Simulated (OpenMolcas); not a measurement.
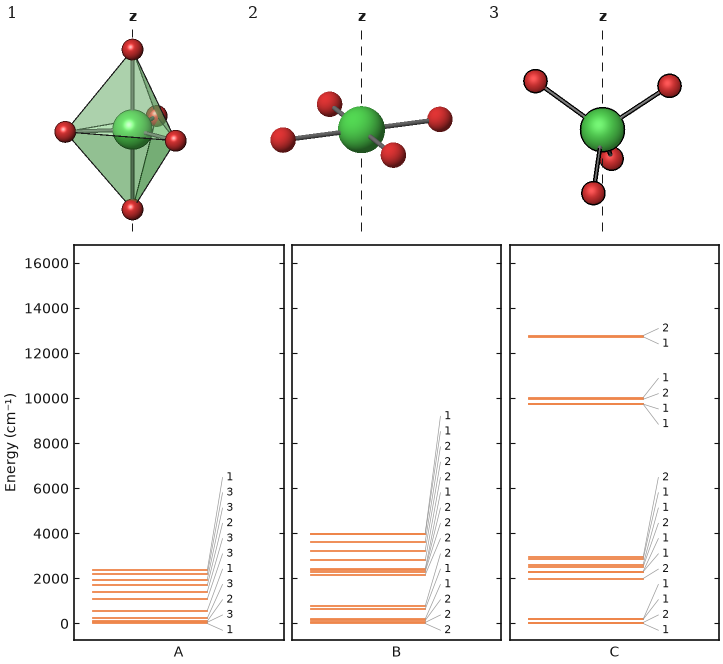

Ni⁴⁺ (3d⁶) among point charges in three arrangements (top) and its lowest levels in each (bottom, numbers are degeneracies). Computed with OpenMolcas: state-averaged CASSCF, active space 6 electrons in the shell 3d, basis ANO-RCC-VTZP, DKH2 scalar Hamiltonian, spin-orbit coupling by RASSI with atomic mean-field integrals.

(1) 5 point charges of −2 e at 1.69 Å, arranged as: trigonal bipyramid (D3h), axial distortion 1.2
(2) 4 point charges of −2 e at 1.8 Å, arranged as: square (D4h)
(3) 4 point charges of −1.62 e at 1.82 Å, arranged as: tetrahedron (Td)

Q: Match the level schemes to the arrangements.

A: A is (3). The ground level is A₁, non-degenerate, 100 % from states of spin multiplicity 5. The next level lies at 53 cm⁻¹ (T₁). B is (1). The ground level is doubly degenerate, 100 % from states of spin multiplicity 5. Its principal g values are 0.00, 0.00 and 9.96, easy-axis. The next level lies at 46 cm⁻¹ (E). C is (2). The ground level is A₁, non-degenerate, 100 % from states of spin multiplicity 5. The next level lies at 43 cm⁻¹ (E).

Note: point charges lack covalency, field too small at true ligand charges; small active space favours high spin, ground spin may be wrong.

Time and hardware: 3 timed runs behind this took 26 to 31 s of wall time each, on one thread of Intel Xeon Platinum 8259CL (Skylake/Cascade Lake), where recorded. Launch command of the longest: `OMP_NUM_THREADS=1 MOLCAS_MEM=1689 MOLCAS_PROJECT=a pymolcas a.inp > a.log`. Some hosts were shared with other jobs.
